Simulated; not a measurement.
Os3O (slab)

Input

```
crystal:
  lattice:
    - [2.7264182952, 0.0, 0.0]
    - [-1.3632091476, 2.361147505, 0.0]
    - [0.0, 0.0, 21.2867943018]
  atoms:
    - { symbol: Os, position: [0.6666666667, 0.3333333333, 0.1879099287] }
    - { symbol: Os, position: [0.3333333333, 0.6666666667, 0.2886025112] }
    - { symbol: Os, position: [0.0, 0.0, 0.3892927316] }
    - { symbol: O, position: [0.3333333333, -0.3333333333, 0.5372718005], spin: 2.0 }
basis:
  ecutwfc: 420
kpoints:
  mp_grid: { grid: [12, 12, 1] }
hamiltonian:
  xc: pbe
scf:
  occupations: { method: gaussian, width: 0.1 }
output:
  forces: true
  eigenvalues: true
  populations: true
  write_density: true
  write_potential: true
  elf: true
  volumetric_format: npy
magnetization:
  spin_polarized: true
efield:
  axis: 3
  dipole_correction: true
  ramp_width: 0.04
```

Run with:

```sh
dft run input.yaml --threads 1 --pin off --max-ram 3072MiB --backend cpu --events-out ev --progress --plain --runs-dir out
```

Not relaxed (largest force 0.5 eV/Å); spin-polarised.

Theory: DFT PBE, scalar-relativistic, plane waves, PAW.

Core electrons are frozen (PAW), and the valence fields are smoothed inside the atomic spheres.

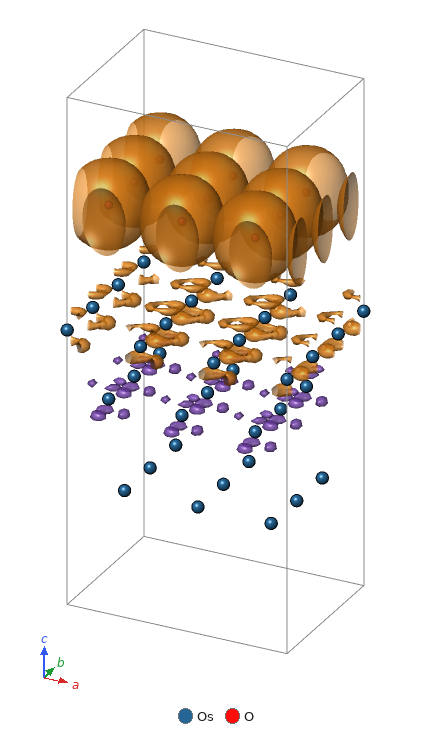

Figure 1. Isosurfaces of the magnetisation density (up minus down) at +0.02 (orange) and −0.02 e/Å³ (purple), seen slightly off an axis.

Which atoms carry the moments, and with what signs?

The spin density sits on O: +1.8 μB in one cell of 4 atoms: a single local moment. The cell of the calculation (4 atoms) carries 1.8 μB of net spin moment.

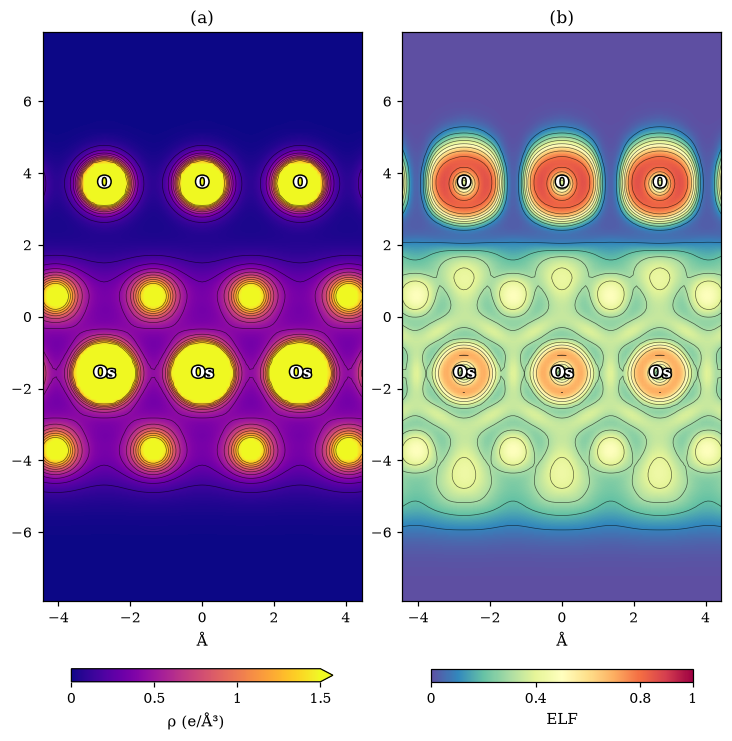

Figure 2. (a) valence electron density; (b) electron localisation function on the (11̄0) plane of the calculation cell, a cut from vacuum to vacuum.

Describe what can be read from this map.

The section cuts through Os and O sites. Atoms just off the plane (Os, 0.8 Å away) can leave unmarked features too. O–O (2.73 Å): ρ is about 0.08 e/Å³ halfway; the ELF is about 0.05 at the midpoint: no shared electron pair shows on this line. Os–Os (2.73 Å): ρ at the midpoint is about 0.45 e/Å³; the ELF is about 0.40 at the midpoint. The density dies away to nearly zero in the vacuum. The features right at Os lie inside the PAW spheres, where the map follows smoothed inner orbitals and isn't to be read closely.

Does the calculation make it a metal, or give it a gap?

It is metallic or semimetallic at this level of theory: no gap opens.

The PBE single point behind this (4 atoms in its input) took 7.2 s on one thread of AMD EPYC 9R45 (Zen 5), with a peak memory of 0.57 GiB. The host was shared with other jobs. The program was a development build.
